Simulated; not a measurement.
# EuTiO₃: magnetic order against temperature

EuTiO₃ in the cubic space group Pm3̄m, with a = 3.905 Å. Classical Heisenberg spins (512 of them), simulated by Monte Carlo with exchange couplings computed with PBEsol with a Hubbard term (U − J = 6.0 eV on Eu and 3.0 eV on Ti, a chosen value on which the result depends).

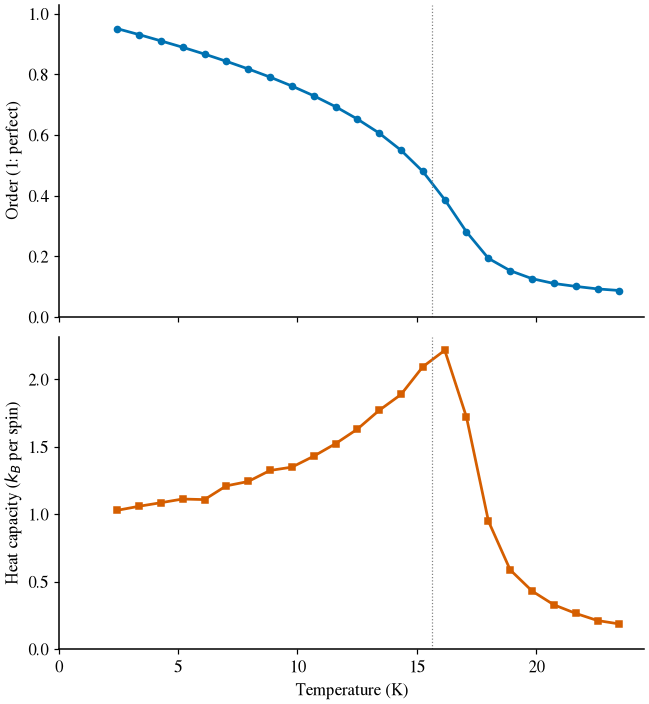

The heat capacity peaks near 15.7 K, where the ferromagnetic order breaks down. Mean-field theory with the same couplings puts the transition at 19.9 K, about 30 % higher, because it leaves out the fluctuations of neighbouring spins. Couplings and temperature belong to the order that was computed; the real material may order differently. Above the peak a little order remains because the simulated piece of crystal is finite, and the scatter of the points is statistical. Towards low temperature the heat capacity tends to one k_B per spin, not to zero: the spins are classical vectors.

Cost of the run (SCF, exchange couplings and bands, from a saved state, PBEsol+U, spin-polarised, EuTiO3, 5 atoms, k-mesh 8×8×8, cutoff 420 eV): 3.6 min of wall time on 4 threads of Arm Neoverse V1, shared host. The earlier runs whose files it reads are not counted.
